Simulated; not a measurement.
# CHAlO (quintet): inputs that go wrong

3 inputs are run for CHAlO (quintet) as typed; the log has to tell whether the result can be used and what must change.

Computed with an electronic-structure code, Gaussian basis. Level: the settings change from run to run.

23 further runs of the same task are left out: 8 that didn't finish, 15 set aside as unsound or not needed.

**1. The geometry**

The geometry is a PBE0/def2-TZVP stationary point (not a proven minimum) of the parent state, kept for this charge and spin.

4 atoms, charge 0, spin multiplicity 5.

Atoms are counted from 1 here; the program's logs count them from 0.

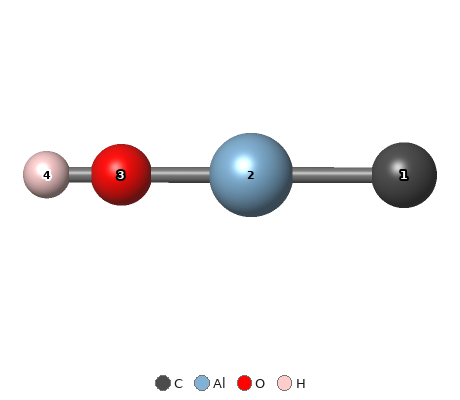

The geometry (carbon dark grey, aluminium light blue, oxygen red, hydrogen pink); atoms are numbered from 1 in the order of the file.

**2. Try 1**

in.yaml

```yaml
crystal:
  periodic: [false, false, false]
  atoms:
    - {symbol: C, position_ang: [0.000000, 0.000000, -2.516875]}
    - {symbol: Al, position_ang: [0.000000, 0.000000, -0.575575]}
    - {symbol: O, position_ang: [0.000000, 0.000000, 1.072125]}
    - {symbol: H, position_ang: [0.000000, 0.000000, 2.020325]}
basis:
  gaussian: {orbitals: STO-3G}
magnetization: {spin_polarized: false, initial_magnetization: 4}
correlation: {method: fic_mrcisd_q, electrons: valence, active_space: {window: {electrons: 6, orbitals: 6}, states: [{multiplicity: 5, irrep: E1u, weights: [1]}]}}
```

Run with:

```
$ dft run in.yaml --threads 1 --pin off --events-out ev --progress --plain --max-ram 2393MiB
```

What it wrote:

```text
Functional definition: HF
  name "HF"
  cite "Fock, Z. Phys. 61, 126 (1930) doi:10.1007/BF01340294"
  parent pbe
  exchange = exact_x
  correlation = 0
334 factors; integrals over basis functions are off by at most 5.8e-8 eV
mean field evaluation 1: about -9535.9712 eV, gradient 2.3e1 eV
mean field evaluation 2: about -9536.0358 eV, gradient 2.3e1 eV
mean field evaluation 4: about -9538.6853 eV, gradient 2.3e0 eV
mean field evaluation 8: about -9538.8017 eV, gradient 1.2e-1 eV
mean field -9538.80203478 eV, -350.5445091460 hartree, gradient 1.9e-6 eV, S^2 6.000000; 0 other end points of the search recorded, 0 dependent functions left out
reference -9538.80203478 eV, -350.5445091460 hartree; 16, 12 occupied and 4, 8 virtual orbitals, 334 factors
Error: the irrep E1u is not accepted for these orbitals, which take A1, B1, B2, A2, or 1 to 4
```

Run time: 0.09 s. Hardware: 1 thread of Arm Neoverse V2, shared host.

**Diagnosis.** The run stopped with an error. The symmetry label isn't in the molecule's group. Fix: name an irrep that the log lists.

**3. Try 2**

in.yaml

```yaml
crystal:
  periodic: [false, false, false]
  atoms:
    - {symbol: C, position_ang: [0.000000, 0.000000, -2.516875]}
    - {symbol: Al, position_ang: [0.000000, 0.000000, -0.575575]}
    - {symbol: O, position_ang: [0.000000, 0.000000, 1.072125]}
    - {symbol: H, position_ang: [0.000000, 0.000000, 2.020325]}
basis:
  gaussian: {orbitals: cc-pVDZ}
magnetization: {spin_polarized: false, initial_magnetization: 4}
correlation: {active_space: {window: {electrons: 6, orbitals: 6}, places: [1, 2]}}
```

Launched as before.

What it wrote:

```text
Error: invalid value for `correlation.active_space`: name one of window, places and ras
```

It took 0.03 s on 1 thread of Arm Neoverse V2, shared host.

**Diagnosis.** The run was refused. The active space is defined twice. Cure: keep one definition.

**4. Try 3**

in.yaml

```yaml
crystal:
  periodic: [false, false, false]
  atoms:
    - {symbol: C, position_ang: [0.000000, 0.000000, -2.516875]}
    - {symbol: Al, position_ang: [0.000000, 0.000000, -0.575575]}
    - {symbol: O, position_ang: [0.000000, 0.000000, 1.072125]}
    - {symbol: H, position_ang: [0.000000, 0.000000, 2.020325]}
basis:
  gaussian: {orbitals: cc-pVDZ, point_charges: [{charge: 1.00, position_ang: [2.582, -0.717, -0.838]}]}
magnetization: {spin_polarized: false, initial_magnetization: 4}
correlation: {method: fic_mrcisd_q, electrons: outside_noble_gas, active_space: {window: {electrons: 6, orbitals: 6}, states: [{multiplicity: 5, weights: [1, 1]}], root: 5}}
```

The command is unchanged.

What it wrote:

```text
Error: the active space averages no state 5, counted from zero
```

Run time: 0.03 s. Hardware: 1 thread of Arm Neoverse V2, shared host.

**Diagnosis.** The run was refused. The root asked for lies beyond the states averaged. Fix: average more states or name a lower root.

**5. How the runs ended**

```csv
try,level,ended,cause,time
1,"MRCISD+Q(6,6)/STO-3G",stopped by an error,the symmetry label isn't in the molecule's group,0.09 s
2,"CASSCF(6,6)/cc-pVDZ",refused,the active space is defined twice,0.03 s
3,"MRCISD+Q(6,6)/cc-pVDZ",refused,the root asked for lies beyond the states averaged,0.03 s
```

1 stopped by an error, 2 refused.
